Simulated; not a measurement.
## The substitutional impurity Sn_Mg in MgF2 (P4_2/mnm) at charge +2

How does the lattice of MgF2 (P4_2/mnm) respond to Sn_Mg at charge +2, and which states lie at the filling edge? The model is a cell of 72 host atoms with 1 Mg taken out and 1 Sn put in.

Calculated with an electronic-structure code; plane-wave PAW DFT, PBEsol; relaxation and single points of a defect supercell at fixed charge in a uniform background.

### 1. Starting point

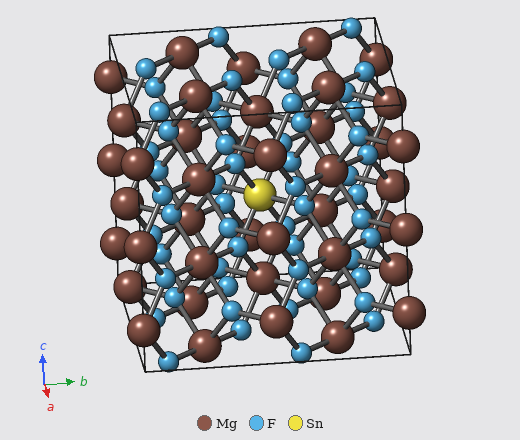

The cell as given, slightly off an axis (magnesium brown, fluorine blue, tin yellow). Some periodic images of atoms are drawn too.

The cell holds 72 atoms: 23 Mg, 48 F and 1 Sn. Cell: a = 9.279 Å, b = 9.279 Å, c = 9.191 Å, α = 90.0°, β = 90.0°, γ = 90.0°. It derives from MgF2 (space group P4_2/mnm). Nearest the centre at fractional (0.500, 0.500, 0.667): Sn68 at 0.00 Å, F15 at 1.99 Å, F71 at 1.99 Å, F28 at 2.00 Å, F54 at 2.00 Å, F34 at 2.00 Å, F48 at 2.00 Å, Mg62 at 3.06 Å. The cell carries charge +2.

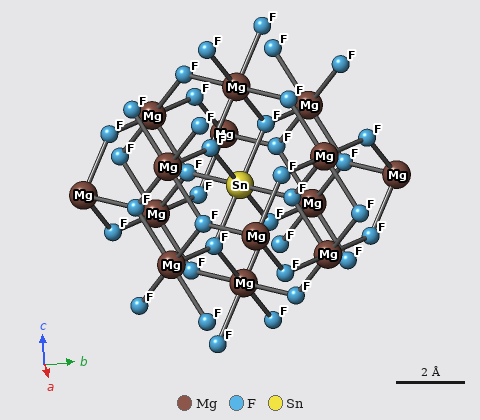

The atoms within 5 Å of the centre.

Coordinates:

```xyz
72
Lattice="9.2787 0.0000 0.0000 0.0000 9.2787 0.0000 0.0000 0.0000 9.1909" Properties=species:S:1:pos:R:3 pbc="T T T"
Mg    2.3197    2.3197    1.5318
Mg    0.0000    0.0000    0.0000
F     3.2315    3.2315    0.0000
F     3.7276    0.9118    1.5318
F     1.4079    1.4079    0.0000
F     0.9118    3.7276    1.5318
Mg    2.3197    2.3197    4.5955
Mg    0.0000    0.0000    3.0636
F     3.2315    3.2315    3.0636
F     3.7276    0.9118    4.5955
F     1.4079    1.4079    3.0636
F     0.9118    3.7276    4.5955
Mg    2.3197    2.3197    7.6591
Mg    0.0000    0.0000    6.1273
F     3.2315    3.2315    6.1273
F     3.7276    0.9118    7.6591
F     1.4079    1.4079    6.1273
F     0.9118    3.7276    7.6591
Mg    2.3197    6.9591    1.5318
Mg    0.0000    4.6394    0.0000
F     3.2315    7.8709    0.0000
F     3.7276    5.5512    1.5318
F     1.4079    6.0472    0.0000
F     0.9118    8.3669    1.5318
Mg    2.3197    6.9591    4.5955
Mg    0.0000    4.6394    3.0636
F     3.2315    7.8709    3.0636
F     3.7276    5.5512    4.5955
F     1.4079    6.0472    3.0636
F     0.9118    8.3669    4.5955
Mg    2.3197    6.9591    7.6591
Mg    0.0000    4.6394    6.1273
F     3.2315    7.8709    6.1273
F     3.7276    5.5512    7.6591
F     1.4079    6.0472    6.1273
F     0.9118    8.3669    7.6591
Mg    6.9591    2.3197    1.5318
Mg    4.6394    0.0000    0.0000
F     7.8709    3.2315    0.0000
F     8.3669    0.9118    1.5318
F     6.0472    1.4079    0.0000
F     5.5512    3.7276    1.5318
Mg    6.9591    2.3197    4.5955
Mg    4.6394    0.0000    3.0636
F     7.8709    3.2315    3.0636
F     8.3669    0.9118    4.5955
F     6.0472    1.4079    3.0636
F     5.5512    3.7276    4.5955
Mg    6.9591    2.3197    7.6591
Mg    4.6394    0.0000    6.1273
F     7.8709    3.2315    6.1273
F     8.3669    0.9118    7.6591
F     6.0472    1.4079    6.1273
F     5.5512    3.7276    7.6591
Mg    6.9591    6.9591    1.5318
Mg    4.6394    4.6394    0.0000
F     7.8709    7.8709    0.0000
F     8.3669    5.5512    1.5318
F     6.0472    6.0472    0.0000
F     5.5512    8.3669    1.5318
Mg    6.9591    6.9591    4.5955
Mg    4.6394    4.6394    3.0636
F     7.8709    7.8709    3.0636
F     8.3669    5.5512    4.5955
F     6.0472    6.0472    3.0636
F     5.5512    8.3669    4.5955
Mg    6.9591    6.9591    7.6591
Sn    4.6394    4.6394    6.1273
F     7.8709    7.8709    6.1273
F     8.3669    5.5512    7.6591
F     6.0472    6.0472    6.1273
F     5.5512    8.3669    7.6591
```

Screening for the image-charge correction: ε∞ = (2.03, 2.03, 2.06), ε0 = (5.73, 5.73, 4.84), from a response run on this crystal (DFPT, PBEsol) at that run's own cell.

The cell's shortest repeat is 9.2 Å.

### 2. Relaxation, PBEsol

Each atom starts 0.05 Å or so off its site in a random direction: a symmetric start keeps its symmetry, and would miss off-centre moves and Jahn–Teller distortions. Forces are taken at one point at (¼, ¼, ¼). The cell holds 2 electrons fewer than the neutral one, with a uniform background that keeps it neutral on the whole.

qp2.relax/input.yaml reads:

```yaml
crystal:
  lattice:
    - [4.63936861, 0.0, 0.0]
    - [0.0, 4.63936861, 0.0]
    - [0.0, 0.0, 3.06364118]
  atoms:
    - { symbol: Mg, position: [0.5, 0.5, 0.5] }
    - { symbol: Mg, position: [0.0, 0.0, 0.0] }
    - { symbol: F, position: [0.69653738, 0.69653738, 0.0] }
    - { symbol: F, position: [0.80346262, 0.19653738, 0.5] }
    - { symbol: F, position: [0.30346262, 0.30346262, 0.0] }
    - { symbol: F, position: [0.19653738, 0.80346262, 0.5] }
  supercell: [2, 2, 3]
  defects: [{ substitution: { at: 67, symbol: Sn } }]
total_charge: 2
basis:
  ecutwfc: 420
  xc_grid: 2
hamiltonian:
  xc: pbesol
  pseudopotentials: { kind: paw, paw: { folder: soft_1 }, xc_functional: pbe }
kpoints:
  mp_grid: { grid: [1, 1, 1], shift: [0.25, 0.25, 0.25] }
scf:
  occupations: { method: fixed }
  max_iter: 80
output:
  forces: true
  charged_corrections: { epsilon: [2.03, 2.03, 2.06], static_epsilon: [5.73, 5.73, 4.84] }
relax:
  f_tol: 0.02
  max_steps: 80
  random_displacement: { amplitude: 0.05, seed: 8220 }
checkpoint:
  write: "../qp2.relax.run"
  compress: false
  write_wavefunctions: true
  write_every: 100000
```

Launch:

```bash
$ dft run input.yaml --threads 8 --pin off --max-ram 15073MiB --backend cpu --events-out ev --progress --plain --runs-dir out
```

Numbers of over 12 decimals in the logs are rounded to 6 here.

The log of the run:

```text
[... repeated set-up lines and file paths are left out, and long positions are rounded to six places ...]
Engine: dft, x86_64-unknown-linux-gnu
Pseudopotentials: kind: paw
Pseudopotential: Mg, paw, valence charge 10, recommended cutoff 420 eV (normal), soft_1/Mg.paw
Pseudopotential: F, paw, valence charge 7, recommended cutoff 420 eV (normal), soft_1/F.paw
Pseudopotential: Sn, paw, valence charge 14, recommended cutoff 420 eV (normal), soft_1/Sn.paw
Functional definition: PBEsol
  exchange = pbesol_x
  correlation = pbesol_c
Crystal: 72 atoms, lattice volume = 791.292 Å³
Basis set: ecut = 420 eV, 15483 PW (Γ), exchange–correlation on 128×128×128 points (8 copies of the dense FFT grid, shifted against one another)
Bands: 361, of which v1, the nominal top of the filled ones, is band 289 counted from 1 (288 counted from 0)
Symmetry: 1 space group operations
k-points: 1
Non-local potential: Mg, projectors of the file, l = 0: 3, l = 1: 2, l = 2: 1
Non-local potential: F, projectors of the file, l = 0: 2, l = 1: 2, l = 2: 1
Non-local potential: Sn, projectors of the file, l = 0: 2, l = 1: 2, l = 2: 2, l = 3: 1
PAW form: soft (Blöchl's): semilocal exchange-correlation on the pseudo side does not see the compensation charge
PAW frozen core: Mg, regenerated for the run's functional, and the local potential with it (the file was generated under x = pbe(κ = 0.804, μ = 0.219515), c = pbe(β = 0.066725))
PAW frozen core: F, regenerated for the run's functional, and the local potential with it (the file was generated under x = pbe(κ = 0.804, μ = 0.219515), c = pbe(β = 0.066725))
PAW frozen core: Sn, regenerated for the run's functional, and the local potential with it (the file was generated under x = pbe(κ = 0.804, μ = 0.219515), c = pbe(β = 0.066725))
PAW one-centre angular grid: Mg, 110 points (default); XC on 64 Gauss nodes
PAW one-centre angular grid: F, 110 points (default); XC on 64 Gauss nodes
PAW one-centre angular grid: Sn, 590 points (default); XC on 64 Gauss nodes
Initial density: superposition of atomic densities (chi_scale 0.1, normalization cell, long waves kept (reshape's long-wave potential 0.14 eV rms))
Initial wavefunctions: pseudopotential atomic-orbital guess
Functional: x = pbesol(κ = 0.804, μ = 0.123457), c = pbesol(β = 0.046)
SCF iter   1: F=—  HF=-88501.604452 eV  |F-HF|=—  |Δ(HF+E_count)|=         —  Δρ=1.17e-1  dr2=7.57e1  ethr=3.10e-3  ⟨swp⟩=5.0  Hψ=1084  notcnv=0  defer=70
preconditioner: auto → Resta (q_TF=auto, 2.589 Å⁻¹)  ε∞=2.9  [insulator: Δε(μ)=4.538 eV  Ē_g=18.791 eV  n_scr=250 (ndim 8)  ℏωp=26.2 eV  f_vac=0.004  ε∞_Penn≈2.9]
SCF iter   2: F=—  HF=-88478.343134 eV  |F-HF|=—  |Δ(HF+E_count)|=    2.33e1  Δρ=5.05e-2  dr2=1.86e1  ethr=3.10e-3  ⟨swp⟩=3.0  Hψ=658  notcnv=0  defer=70
SCF iter   3: F=—  HF=-88474.018641 eV  |F-HF|=—  |Δ(HF+E_count)|=    4.32e0  Δρ=2.01e-2  dr2=3.21e0  ethr=3.10e-3  ⟨swp⟩=2.0  Hψ=655  notcnv=0  defer=68
SCF iter   4: F=—  HF=-88473.116653 eV  |F-HF|=—  |Δ(HF+E_count)|=   9.02e-1  Δρ=4.65e-3  dr2=2.03e-1  ethr=5.56e-4  ⟨swp⟩=2.0  Hψ=535  notcnv=0  defer=70
SCF iter   5: F=—  HF=-88473.110177 eV  |F-HF|=—  |Δ(HF+E_count)|=   6.48e-3  Δρ=1.47e-3  dr2=1.35e-2  ethr=3.51e-5  ⟨swp⟩=3.0  Hψ=586  notcnv=0  defer=70
SCF iter   6: F=—  HF=-88473.121215 eV  |F-HF|=—  |Δ(HF+E_count)|=   1.10e-2  Δρ=1.13e-3  dr2=5.32e-3  ethr=2.33e-6  ⟨swp⟩=3.0  Hψ=572  notcnv=0  defer=70
SCF iter   7: F=—  HF=-88473.121880 eV  |F-HF|=—  |Δ(HF+E_count)|=   6.65e-4  Δρ=1.61e-4  dr2=1.32e-4  ethr=9.21e-7  ⟨swp⟩=2.0  Hψ=493  notcnv=0  defer=70
SCF iter   8: F=—  HF=-88473.122040 eV  |F-HF|=—  |Δ(HF+E_count)|=   1.60e-4  Δρ=6.69e-5  dr2=2.14e-5  ethr=2.28e-8  ⟨swp⟩=2.0  Hψ=571  notcnv=0  defer=70
SCF iter   9: F=-88473.122057 eV  HF=-88473.122058 eV  |F-HF|=1.41e-6  |Δ(HF+E_count)|=   1.80e-5  Δρ=2.43e-5  dr2=2.61e-6  ethr=1.73e-9  ⟨swp⟩=4.0  Hψ=1015  notcnv=0
SCF 1 converged in 9 iterations: F = -88473.122057 eV  dr2 = 2.61e-6
  greatest PAW one-centre occupation: 1.000 electrons in one spin orbital (limit 2), on the Mg atom at site 54 (counted from 0), in its partial waves of l = 0
relax step   1: F+E_penalty+E_count = -88473.12205688 eV  Δ(F+E_penalty+E_count) = +0.000e0 eV  max|allowed force component| = 2.872e0 eV/Å  Δτ_max = 0.0000 Å  (9 SCF iters, dr2 threshold 1.00e-5 eV, accepted)
[... the SCF cycles and remarks between the steps are left out from here to the last step ...]
relax step   2: F+E_penalty+E_count = -88474.43601582 eV  Δ(F+E_penalty+E_count) = -1.314e0 eV  max|allowed force component| = 1.574e0 eV/Å  Δτ_max = 0.0817 Å  (6 SCF iters, dr2 threshold 1.00e-4 eV, accepted)
relax step   3: F+E_penalty+E_count = -88475.14688982 eV  Δ(F+E_penalty+E_count) = -7.109e-1 eV  max|allowed force component| = 2.073e-1 eV/Å  Δτ_max = 0.1072 Å  (6 SCF iters, dr2 threshold 1.00e-4 eV, accepted)
relax step   4: F+E_penalty+E_count = -88475.18623359 eV  Δ(F+E_penalty+E_count) = -3.934e-2 eV  max|allowed force component| = 2.882e-2 eV/Å  Δτ_max = 0.0269 Å  (6 SCF iters, dr2 threshold 2.69e-6 eV, accepted)
SCF iter   1: F=—  HF=-88475.185197 eV  |F-HF|=—  |Δ(HF+E_count)|=         —  Δρ=5.92e-4  dr2=1.23e-3  ethr=1.92e-6  ⟨swp⟩=4.0  Hψ=756  notcnv=0  defer=70
SCF iter   2: F=—  HF=-88475.184967 eV  |F-HF|=—  |Δ(HF+E_count)|=   2.31e-4  Δρ=3.08e-4  dr2=3.49e-4  ethr=2.13e-7  ⟨swp⟩=2.0  Hψ=404  notcnv=0  defer=69
SCF iter   3: F=—  HF=-88475.184926 eV  |F-HF|=—  |Δ(HF+E_count)|=   4.12e-5  Δρ=4.74e-5  dr2=9.76e-6  ethr=6.03e-8  ⟨swp⟩=2.0  Hψ=524  notcnv=0  defer=68
SCF iter   4: F=—  HF=-88475.186924 eV  |F-HF|=—  |Δ(HF+E_count)|=   2.00e-3  Δρ=1.81e-5  dr2=1.27e-6  ethr=1.69e-9  ⟨swp⟩=3.0  Hψ=552  notcnv=0  defer=68
SCF iter   5: F=—  HF=-88475.186924 eV  |F-HF|=—  |Δ(HF+E_count)|=   1.83e-7  Δρ=5.66e-6  dr2=1.45e-7  ethr=2.19e-10  ⟨swp⟩=3.0  Hψ=488  notcnv=0  defer=68
SCF iter   6: F=-88475.186924 eV  HF=-88475.186924 eV  |F-HF|=1.46e-8  |Δ(HF+E_count)|=   2.25e-8  Δρ=2.33e-6  dr2=2.83e-8  ethr=1.73e-11  ⟨swp⟩=4.0  Hψ=1058  notcnv=0
SCF 5 converged in 6 iterations: F = -88475.186924 eV  dr2 = 2.83e-8
relax step   5: F+E_penalty+E_count = -88475.18692428 eV  Δ(F+E_penalty+E_count) = -6.907e-4 eV  max|allowed force component| = 1.381e-3 eV/Å  Δτ_max = 0.0056 Å  (6 SCF iters, accepted)
NSCF: frozen V_eff on 1 k-points
the band table was solved once a step of the walk had ended and its energy, with any forces and stress, was formed, with the checks that follow a solve (1537 applications of the Hamiltonian). They found nothing against the state; [...]
SCF converged after 6 iterations
Free energy (F): -88475.186924 eV
Harris-Foulkes:  -88475.186924 eV  (|F-HF|=1.46e-8)
Internal energy: -88475.186924 eV  (E = F + TS)
E sigma→0 (E₀):  -88475.186924 eV
Fermi energy:    2.510366 eV
--- Per-component energies (eV) ---
  E_band       = -9592.014548
  E_kinetic    = 11326.358284
  E_local      = -65562.852490  (includes V_loc(G=0)·N_el)
  E_nonlocal   = 8835.893476
  E_hartree    = 23096.943667
  E_xc         = -4387.515780
  E_vxc        = -5586.508107  (∫ρ·V_xc dr)
  E_paw        = -20484.210883  (= ΣΔE_a)
  E_vpaw       = -4798.829462  (= ΣTr[D̂ρ^β])
  E_aug_tail   = 0.030371  (compensation charges beyond the density's cutoff)
  E_ewald      = -41303.509489
  E_core_change = 3.675921  (= ΣΔE_core)
  E_smearing   = -0.000000  (= −TS)
  E_closure    = 0.000000  (closes the sum)
  E_deformation_potential = 26.168798  (in the stress; not in F)
  Σ components = -88475.186924   (vs F -88475.186924, Δ=0.00e0)
--- Forces (eV/Å), atoms counted from 1 ---
  atom   1  Mg    -0.00038209     0.00003162     0.00015512
  atom   2  Mg    -0.00017876    -0.00029597    -0.00021277
  [... 12 atoms left out ...]
  atom  15  F      0.00138066     0.00055155    -0.00053729
  [... 12 atoms left out ...]
  atom  28  F     -0.00070268     0.00040672    -0.00010868
  [... 5 atoms left out ...]
  atom  34  F     -0.00031108     0.00084541     0.00021560
  atom  35  F     -0.00055233     0.00022693    -0.00015090
  [... 12 atoms left out ...]
  atom  48  F      0.00055958    -0.00075548    -0.00036119
  [... 5 atoms left out ...]
  atom  54  F      0.00080315    -0.00016189     0.00014195
  [... 1 atom left out ...]
  atom  56  Mg    -0.00025891    -0.00043811     0.00063793
  [... 5 atoms left out ...]
  atom  62  Mg     0.00002350    -0.00013220    -0.00000159
  [... 5 atoms left out ...]
  atom  68  Sn    -0.00042938     0.00031009    -0.00065239
  [... 2 atoms left out ...]
  atom  71  F     -0.00095542    -0.00105096     0.00000524
  [... 1 atom left out ...]
  max |Σ_I F_I| component: 1.56e-5 eV/Å
--- Charged-cell corrections in eV (Makov–Payne, q = +2.000 e, ε = [5.730, 5.730, 4.840]) ---
  F (periodic)     = -88475.186924  (uncorrected; the corrections below are reported, never added to it)
  E_corr1          = +1.627891  (monopole, q²α_M/2ε̄L, of the cell on which ε is isotropic)
  F Makov-Payne    = -88473.559033  (F + E_corr1; no measured alignment; for a localised charge, not one spread in a band: unchecked)
  no potential alignment in this run, which stands beside a crystal: run the host's input off dft write-host-input, and read the two finished runs by dft place-levels (neither reads a slab, a wire or a sheet, whose cell leaves a vacuum)
--- Band table (eV) ---
  k-point 0: bands = ["-68.4049", "-68.4022", "-67.9464", "-67.9463", [... 353 left out ...] "18.0401", "18.0481", "18.0808", "18.1324"]
--- Relaxed structure (5 steps of the walk, 5 accepted, 0 SCFs on fresh bases) ---
  F+E_penalty+E_count = -88475.18692428 eV   max|allowed force component| = 1.381e-3 eV/Å
  atoms:
    - { symbol: Mg, position: [0.250950, 0.251456, 0.167008] }
    - { symbol: Mg, position: [-0.000528, 4.818421442038143e-6, 0.003899] }
    [... 12 atoms left out ...]
    - { symbol: F, position: [0.349198, 0.349770, 0.667028] }
    [... 12 atoms left out ...]
    - { symbol: F, position: [0.402108, 0.597362, 0.502131] }
    [... 5 atoms left out ...]
    - { symbol: F, position: [0.402104, 0.597366, 0.831939] }
    - { symbol: F, position: [0.157316, 0.648595, 0.667040] }
    [... 12 atoms left out ...]
    - { symbol: F, position: [0.596827, 0.402601, 0.502133] }
    [... 5 atoms left out ...]
    - { symbol: F, position: [0.596835, 0.402598, 0.831937] }
    [... 1 atom left out ...]
    - { symbol: Mg, position: [0.499470, 0.500010, 0.011211] }
    [... 5 atoms left out ...]
    - { symbol: Mg, position: [0.499471, 0.499984, 0.322843] }
    [... 5 atoms left out ...]
    - { symbol: Sn, position: [0.499474, 0.499985, 0.667038] }
    [... 2 atoms left out ...]
    - { symbol: F, position: [0.649723, 0.650227, 0.667051] }
    [... 1 atom left out ...]
```

Wall time 22 s (8 threads of Intel Xeon at 2.60GHz (Ice Lake), shared host); peak memory 2 GiB.

Step by step:

| step | energy less that of the first step (eV) | largest force component (eV/Å) |
| --- | --- | --- |
| 1 | 0.0000 | 2.8720 |
| 2 | -1.3140 | 1.5736 |
| 3 | -2.0248 | 0.2073 |
| 4 | -2.0642 | 0.0288 |
| 5 | -2.0649 | 0.0014 |

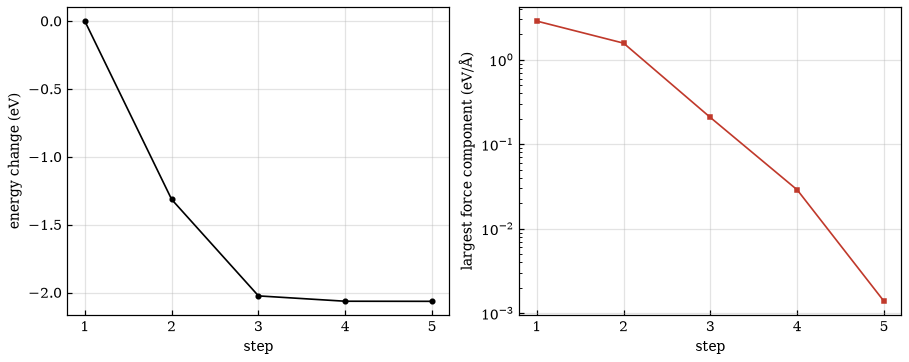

Energy and largest force along the relaxation.

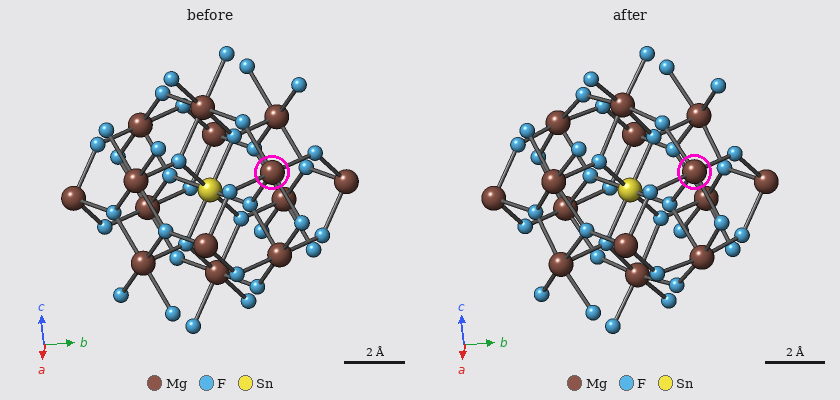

Before and after: the atoms that start within 5 Å of the centre. Mg67, which moves most, is ringed if it is among them.

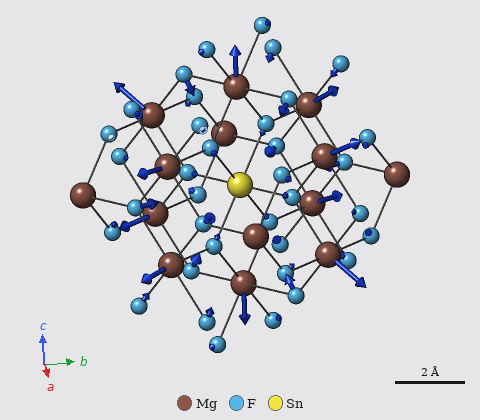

Displacements in the relaxation from the typed sites near the centre, exaggerated, the mean shift taken out; the longest in the cell stands for 0.13 Å.

The atoms that moved most (Å, from the sites as typed, ahead of the random displacement, the mean shift of all atoms taken out):

| atom | dx | dy | dz | length |
| --- | --- | --- | --- | --- |
| Mg67 | 0.081 | 0.081 | 0.061 | 0.129 |
| Mg7 | -0.080 | -0.081 | -0.061 | 0.129 |
| Mg61 | 0.080 | 0.080 | -0.061 | 0.129 |
| Mg13 | -0.080 | -0.080 | 0.061 | 0.129 |
| Mg31 | -0.078 | 0.077 | 0.011 | 0.110 |
| Mg43 | 0.077 | -0.078 | -0.011 | 0.110 |
| Mg49 | 0.077 | -0.077 | 0.010 | 0.110 |
| Mg25 | -0.077 | 0.077 | -0.010 | 0.110 |

The largest force component ends at 0.0014 eV/Å, within the tolerance of 0.02 eV/Å. The energy fell by 2.06 eV, counted from the randomly displaced start.

Neighbours of Sn68 at the end:

```csv
atom,distance (Å)
F71,1.972
F15,1.972
F54,1.982
F48,1.982
F34,1.982
F28,1.982
Mg56,3.163
Mg62,3.163
```

(Part 1 of 2 ends here.)

[Logs are printed without paths, hosts, clocks, repeated set-up lines and the standing remarks that a program may print on its own settings, such as how far it seeks lower states.]

[Hosts, paths, dates, database ids (printed as entryN), source tags and the programs' standing remarks are cut or masked in the printed files.]

[A defect's name tells the site on which it was built; relaxed atoms can leave that site.]

[For some hosts the program warned that the k-mesh of the response run may be too coarse for force constants and the static dielectric constant; such warnings are not shown here.]
